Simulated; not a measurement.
**Run report: C₃H₅Si (charge +1), single-point calculation**

The run: single-point calculation of C₃H₅Si, charge +1. Method and program: RKS B3LYP-D4/def2-TZVPP.

The geometry comes from this level: PBE0-D4/def2-TZVP.

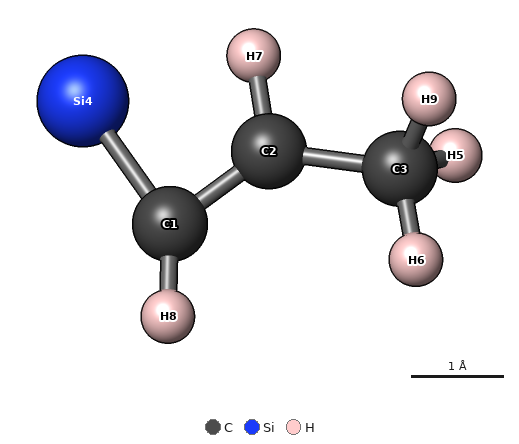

**Figure 1.** The structure as given in the input (ball-and-stick view, seen at a tilt; atoms are numbered from 1 in the order of the input).

## Input file
```yaml
crystal:
  periodic: [false, false, false]
  atoms:
    - {symbol: C, position_ang: [0.365630, -1.130443, -0.563000]}
    - {symbol: C, position_ang: [-0.219771, 0.019904, -0.176796]}
    - {symbol: C, position_ang: [0.302334, 1.263679, 0.429542]}
    - {symbol: Si, position_ang: [-1.251725, -1.687922, -1.061325]}
    - {symbol: H, position_ang: [0.065238, 2.115589, -0.215800]}
    - {symbol: H, position_ang: [1.378476, 1.199125, 0.580868]}
    - {symbol: H, position_ang: [-1.347908, 0.102225, -0.327445]}
    - {symbol: H, position_ang: [1.415011, -1.377718, -0.494489]}
    - {symbol: H, position_ang: [-0.200155, 1.447186, 1.384609]}
basis:
  gaussian: {orbitals: def2-TZVPP}
total_charge: 1
hamiltonian: {xc: {name: B3LYP}, dispersion: d4}
```

Command:
```bash
dft run in.yaml --threads 2 --pin off --events-out ev --progress --plain --max-ram 4352MiB
```

## Log
```
Functional definition: B3LYP
  name "B3LYP"
  cite "Stephens, Devlin, Chabalowski & Frisch, J. Phys. Chem. 98, 11623 (1994) doi:10.1021/j100096a001"
  cite "Becke, Phys. Rev. A 38, 3098 (1988) doi:10.1103/PhysRevA.38.3098"
  cite "Lee, Yang & Parr, Phys. Rev. B 37, 785 (1988) doi:10.1103/PhysRevB.37.785"
  cite "Vosko, Wilk & Nusair, Can. J. Phys. 58, 1200 (1980) doi:10.1139/p80-159"
  parameter a0 = 0.2
  parameter ax = 0.72
  parameter ac = 0.81
  exchange = (1 - a0 - ax)*slater_x + ax*b88_x + a0*exact_x
  correlation = (1 - ac)*vwn_rpa_c + ac*lyp_c
1126 factors; their error is unknown
mean field evaluation 1: about -11042.2355 eV, gradient 9.0e1 eV
mean field evaluation 2: about -10939.4211 eV, gradient 1.9e2 eV
mean field evaluation 4: about -11061.9048 eV, gradient 2.0e1 eV
mean field evaluation 8: about -11062.8303 eV, gradient 1.5e-1 eV
mean field evaluation 16: about -11062.8278 eV, gradient 3.1e-4 eV
mean field -11062.82777711 eV, -406.5514221547 hartree, gradient 5.2e-5 eV, S^2 0.000000; 0 other end points of the search recorded, 0 dependent functions left out
reference -11062.82801845 eV, -406.5514310239 hartree; 18, 18 occupied and 187, 187 virtual orbitals, 1126 factors
Total energy: -11063.07302926 eV, -406.5604350050 hartree
```

## Key numbers

- outcome: converged
- total energy: −11063.0730 eV
- mean-field energy: −11062.8280 eV
- dispersion energy: −0.2450 eV
- SCF solution under orbital rotations: stable
- hardware: 2 threads of Arm Neoverse V2, 23 GiB of memory available, shared host
- wall time: 2.6 s (CPU time 5 s)
- peak memory: 0.32 GiB
